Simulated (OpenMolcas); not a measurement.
**Multiconfigurational calculation, with input and output: Pd⁴⁺**

System: Pd⁴⁺.
Method: state-averaged SS-CASPT2, IPEA shift 0.25, imaginary shift 0.1 hartree, closed shells 4s 4p correlated, active space 6 electrons in the shell 4d, basis ANO-R1, X2C scalar Hamiltonian, spin-orbit coupling by RASSI with atomic mean-field integrals (OpenMolcas).

Input:
```
&GATEWAY
Coord
1

Pd 0.0 0.0 0.0
Basis=ANO-R1
Group=XYZ
NoMove
AngMom=0.0 0.0 0.0
AMFI
&SEWARD
&RASSCF
FileOrb=start.orb
Symmetry=1
Spin=5
nActEl=6 0 0
Inactive=9 9
Ras2=5 0
CIRoot=5 5 1
SDav=5
CIMx=300
Iter=120 100
PrWF=0.3
OrbListing=Nothing
MaxOrb=0
Atom
>>> COPY $Project.JobIph JOB001
&RASSCF
FileOrb=start.orb
Symmetry=1
Spin=3
nActEl=6 0 0
Inactive=9 9
Ras2=5 0
CIRoot=45 45 1
SDav=45
CIMx=300
Iter=120 100
PrWF=0.3
OrbListing=Nothing
MaxOrb=0
Atom
>>> COPY $Project.JobIph JOB002
&RASSCF
FileOrb=start.orb
Symmetry=1
Spin=1
nActEl=6 0 0
Inactive=9 9
Ras2=5 0
CIRoot=50 50 1
SDav=50
CIMx=300
Iter=120 100
PrWF=0.3
OrbListing=Nothing
MaxOrb=0
Atom
>>> COPY $Project.JobIph JOB003
&RASSI
NrOfJobIphs=3 5 45 50
1 2 3 4 5
1 2 3 4 5 6 7 8 9 10 11 12 13 14 15 16 17 18 19 20 21 22 23 24 25 26 27
28 29 30 31 32 33 34 35 36 37 38 39 40 41 42 43 44 45
1 2 3 4 5 6 7 8 9 10 11 12 13 14 15 16 17 18 19 20 21 22 23 24 25 26 27
28 29 30 31 32 33 34 35 36 37 38 39 40 41 42 43 44 45 46 47 48 49 50
IphNames
JOB001
JOB002
JOB003
EJob
SpinOrbit
DIPRint=1.0
SOCoupling=1000.0
Subsets=2
MEES
Property=10
'ANGMOM' 1 'ANGMOM' 2 'ANGMOM' 3 'MLTPL  1' 1 'MLTPL  1' 2 'MLTPL  1' 3
'AMFI' 1 'AMFI' 2 'AMFI' 3 'MLTPL  2' 6
SOProperty=3
'ANGMOM' 1 'ANGMOM' 2 'ANGMOM' 3
>>> COPY JOB001 $Project.JobIph
&CASPT2
Multistate=5 1 2 3 4 5
Frozen=8 6
IPEA=0.25
Imaginary=0.1
MaxIter=60
WThr=0.0 0.3 0.05
PrWF=0.5
NoMix
>>> COPY JOB002 $Project.JobIph
&CASPT2
Multistate=45 1 2 3 4 5 6 7 8 9 10 11 12 13 14 15 16 17 18 19 20 21 22
23 24 25 26 27 28 29 30 31 32 33 34 35 36 37 38 39 40 41 42 43 44 45
Frozen=8 6
IPEA=0.25
Imaginary=0.1
MaxIter=60
WThr=0.0 0.3 0.05
PrWF=0.5
NoMix
>>> COPY JOB003 $Project.JobIph
&CASPT2
Multistate=50 1 2 3 4 5 6 7 8 9 10 11 12 13 14 15 16 17 18 19 20 21 22
23 24 25 26 27 28 29 30 31 32 33 34 35 36 37 38 39 40 41 42 43 44 45 46
47 48 49 50
Frozen=8 6
IPEA=0.25
Imaginary=0.1
MaxIter=60
WThr=0.0 0.3 0.05
PrWF=0.5
NoMix
```

The file start.orb holds starting orbitals from an earlier step. A driver script formed the levels outside the program, from RASSI's spin-orbit matrix and the CASPT2 energies (for multi-state variants, the effective Hamiltonian), averaged over the components of each term or state. The log and the time are those of the CASPT2 step.

The program's output (extracts):
```
--- CASPT2 ---
Orbital specifications:
      -----------------------

      Symmetry species                           1   2
                                                ag  au
      Frozen orbitals                            8   6
      Inactive orbitals                          1   3
      Active orbitals                            5   0
      Secondary orbitals                         7  10
      Deleted orbitals                           0   0
      Number of basis functions                 21  19
Type of calculation                        MS-CASPT2
      Fock operator                              state-specific
      IPEA shift                                 0.25
      Real shift                                 0.00
      Imaginary shift                            0.10
      The input orbitals will be transformed to quasi-canonical
Reference energy:       -5039.0464483198
      E2 (Non-variational):      -0.2592209517
      Shift correction:          -0.0000999311
      E2 (Variational):          -0.2593208828
      Total energy:           -5039.3057692026
      Residual norm:              0.0000000664
      Reference weight:           0.95302
      Contributions to the CASPT2 correlation energy
      Active & Virtual Only:         -0.0829216173
      One Inactive Excited:          -0.1238618280
      Two Inactive Excited:          -0.0524375064
Reference energy:       -5039.0464483198
      E2 (Non-variational):      -0.2592215554
      Shift correction:          -0.0000999461
      E2 (Variational):          -0.2593215016
      Total energy:           -5039.3057698214
      Residual norm:              0.0000000667
      Reference weight:           0.95302
      Contributions to the CASPT2 correlation energy
      Active & Virtual Only:         -0.0829222729
      One Inactive Excited:          -0.1238617846
      Two Inactive Excited:          -0.0524374979
::    CASPT2 Root  1     Total energy:  -5039.30576920
::    CASPT2 Root  2     Total energy:  -5039.30576982
::    CASPT2 Root  3     Total energy:  -5039.30577521
::    CASPT2 Root  4     Total energy:  -5039.30577374
::    CASPT2 Root  5     Total energy:  -5039.30576128
::    MS-CASPT2 Root  1     Total energy:  -5039.30577887
::    MS-CASPT2 Root  2     Total energy:  -5039.30577518
::    MS-CASPT2 Root  3     Total energy:  -5039.30576961
::    MS-CASPT2 Root  4     Total energy:  -5039.30576578
::    MS-CASPT2 Root  5     Total energy:  -5039.30575981
--- CASPT2 ---
Orbital specifications:
      -----------------------

      Symmetry species                           1   2
                                                ag  au
      Frozen orbitals                            8   6
      Inactive orbitals                          1   3
      Active orbitals                            5   0
      Secondary orbitals                         7  10
      Deleted orbitals                           0   0
      Number of basis functions                 21  19
Type of calculation                        MS-CASPT2
      Fock operator                              state-specific
      IPEA shift                                 0.25
      Real shift                                 0.00
      Imaginary shift                            0.10
      The input orbitals will be transformed to quasi-canonical
Reference energy:       -5038.9508087181
      E2 (Non-variational):      -0.2630958338
      Shift correction:          -0.0001010341
      E2 (Variational):          -0.2631968679
      Total energy:           -5039.2140055860
      Residual norm:              0.0000008154
      Reference weight:           0.95223
      Contributions to the CASPT2 correlation energy
      Active & Virtual Only:         -0.0793886584
      One Inactive Excited:          -0.1359025030
      Two Inactive Excited:          -0.0478046723
Reference energy:       -5038.9508087181
      E2 (Non-variational):      -0.2631044172
      Shift correction:          -0.0001011834
      E2 (Variational):          -0.2632056007
      Total energy:           -5039.2140143188
      Residual norm:              0.0000008210
      Reference weight:           0.95222
      Contributions to the CASPT2 correlation energy
      Active & Virtual Only:         -0.0793748969
      One Inactive Excited:          -0.1359164910
      Two Inactive Excited:          -0.0478130294
::    CASPT2 Root  1     Total energy:  -5039.21400559
::    CASPT2 Root  2     Total energy:  -5039.21401432
::    CASPT2 Root  3     Total energy:  -5039.21406847
::    CASPT2 Root  4     Total energy:  -5039.21402290
::    CASPT2 Root  5     Total energy:  -5039.21397183
::    CASPT2 Root  6     Total energy:  -5039.21408662
::    CASPT2 Root  7     Total energy:  -5039.21402986
::    CASPT2 Root  8     Total energy:  -5039.21399033
::    CASPT2 Root  9     Total energy:  -5039.21398342
::    CASPT2 Root 10     Total energy:  -5039.21400377
::    CASPT2 Root 11     Total energy:  -5039.21395184
::    CASPT2 Root 12     Total energy:  -5039.21493496
::    CASPT2 Root 13     Total energy:  -5039.21492901
::    CASPT2 Root 14     Total energy:  -5039.21494536
::    CASPT2 Root 15     Total energy:  -5039.20733576
::    CASPT2 Root 16     Total energy:  -5039.20769812
::    CASPT2 Root 17     Total energy:  -5039.20757247
::    CASPT2 Root 18     Total energy:  -5039.20757390
::    CASPT2 Root 19     Total energy:  -5039.20738246
::    CASPT2 Root 20     Total energy:  -5039.20722451
::    CASPT2 Root 21     Total energy:  -5039.20768534
::    CASPT2 Root 22     Total energy:  -5039.19464883
::    CASPT2 Root 23     Total energy:  -5039.19477158
::    CASPT2 Root 24     Total energy:  -5039.19463471
::    CASPT2 Root 25     Total energy:  -5039.19457000
::    CASPT2 Root 26     Total energy:  -5039.19458816
::    CASPT2 Root 27     Total energy:  -5039.19466313
::    CASPT2 Root 28     Total energy:  -5039.19472736
::    CASPT2 Root 29     Total energy:  -5039.19468076
::    CASPT2 Root 30     Total energy:  -5039.19475185
--- CASPT2 ---
Orbital specifications:
      -----------------------

      Symmetry species                           1   2
                                                ag  au
      Frozen orbitals                            8   6
      Inactive orbitals                          1   3
      Active orbitals                            5   0
      Secondary orbitals                         7  10
      Deleted orbitals                           0   0
      Number of basis functions                 21  19
Type of calculation                        MS-CASPT2
      Fock operator                              state-specific
      IPEA shift                                 0.25
      Real shift                                 0.00
      Imaginary shift                            0.10
      The input orbitals will be transformed to quasi-canonical
Reference energy:       -5038.9030932407
      E2 (Non-variational):      -0.2645369664
      Shift correction:          -0.0001026487
      E2 (Variational):          -0.2646396151
      Total energy:           -5039.1677328558
      Residual norm:              0.0000006613
      Reference weight:           0.95181
      Contributions to the CASPT2 correlation energy
      Active & Virtual Only:         -0.0773453270
      One Inactive Excited:          -0.1415841631
      Two Inactive Excited:          -0.0456074763
Reference energy:       -5038.9030932407
      E2 (Non-variational):      -0.2644228270
      Shift correction:          -0.0001023950
      E2 (Variational):          -0.2645252220
      Total energy:           -5039.1676184627
      Residual norm:              0.0000006054
      Reference weight:           0.95187
      Contributions to the CASPT2 correlation energy
      Active & Virtual Only:         -0.0774299883
      One Inactive Excited:          -0.1413909474
      Two Inactive Excited:          -0.0456018913
::    CASPT2 Root  1     Total energy:  -5039.16773286
::    CASPT2 Root  2     Total energy:  -5039.16761846
::    CASPT2 Root  3     Total energy:  -5039.16757836
::    CASPT2 Root  4     Total energy:  -5039.16746485
::    CASPT2 Root  5     Total energy:  -5039.16761746
::    CASPT2 Root  6     Total energy:  -5039.16771075
::    CASPT2 Root  7     Total energy:  -5039.16758867
::    CASPT2 Root  8     Total energy:  -5039.16748159
::    CASPT2 Root  9     Total energy:  -5039.16738780
::    CASPT2 Root 10     Total energy:  -5039.16771305
::    CASPT2 Root 11     Total energy:  -5039.16764952
::    CASPT2 Root 12     Total energy:  -5039.16748637
::    CASPT2 Root 13     Total energy:  -5039.16780602
::    CASPT2 Root 14     Total energy:  -5039.16353952
::    CASPT2 Root 15     Total energy:  -5039.16372498
::    CASPT2 Root 16     Total energy:  -5039.16430523
::    CASPT2 Root 17     Total energy:  -5039.16407376
::    CASPT2 Root 18     Total energy:  -5039.16443383
::    CASPT2 Root 19     Total energy:  -5039.16397838
::    CASPT2 Root 20     Total energy:  -5039.16425878
::    CASPT2 Root 21     Total energy:  -5039.16383820
::    CASPT2 Root 22     Total energy:  -5039.16396904
::    CASPT2 Root 23     Total energy:  -5039.14652557
::    CASPT2 Root 24     Total energy:  -5039.14253890
::    CASPT2 Root 25     Total energy:  -5039.14252525
::    CASPT2 Root 26     Total energy:  -5039.14248032
::    CASPT2 Root 27     Total energy:  -5039.14249511
::    CASPT2 Root 28     Total energy:  -5039.14248337
::    CASPT2 Root 29     Total energy:  -5039.11338496
::    CASPT2 Root 30     Total energy:  -5039.11346474
```

Spin-orbit levels, grouped by J and assigned (the lowest 15):

```tsv
Configuration	Level	E (eV)	LS purity (%)	Landé g
4d⁶	⁵D₄	0	97	1.494
4d⁶	⁵D₃	0.2719	99	1.497
4d⁶	⁵D₂	0.4098	96	1.497
4d⁶	⁵D₁	0.5093	96	1.498
4d⁶	⁵D₀	0.5549	96	–
4d⁶	³P₂	2.423	93	1.485
4d⁶	J = 4 (even, mixed)	2.534	35	1.037
4d⁶	³H₆	2.634	96	1.161
4d⁶	³H₅	2.678	77	1.072
4d⁶	³F₃	2.904	81	1.030
4d⁶	J = 4 (even, mixed)	2.965	54	1.008
4d⁶	³F₂	2.990	95	0.685
4d⁶	³P₁	3.177	92	1.459
4d⁶	³P₀	3.271	79	–
4d⁶	³G₅	3.351	77	1.162
```

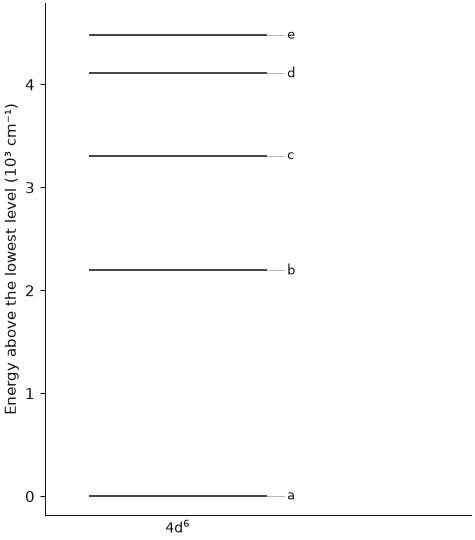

Figure 1. The lowest computed levels of Pd⁴⁺, 5 of them lettered. a: 4d⁶ ⁵D₄ at 0; b: 4d⁶ ⁵D₃ at 2,190 cm⁻¹; c: 4d⁶ ⁵D₂ at 3,310 cm⁻¹; d: 4d⁶ ⁵D₁ at 4,110 cm⁻¹; e: 4d⁶ ⁵D₀ at 4,480 cm⁻¹.

Key numbers:

- outcome: converged
- lowest level: 4d⁶ ⁵D₄
- first excited level: 4d⁶ ⁵D₃, 2,193 cm⁻¹
- energy of the lowest spin-free term: −5039.30577 hartree
- energy of the lowest spin-orbit level: −5039.31729 hartree
- CASPT2 correlation energy: −0.2593 hartree
- largest spread among components of a term: 196.3 cm⁻¹
- lowest reference weight: 0.942
- hardware: 1 CPU thread, shared host
- wall time: 17 s

Remarks:

The components of ¹G, which symmetry makes degenerate, are split by 196 cm⁻¹ in CASPT2, and those of 6 more by over 50 cm⁻¹. This is an artefact; the levels of such states rest on averages and are uncertain by about as much. The run is of multi-state type; this report uses its single-state energies. Limits: small basis contracted for the neutral atom, rough for a high charge; only configurations of the active space are included.
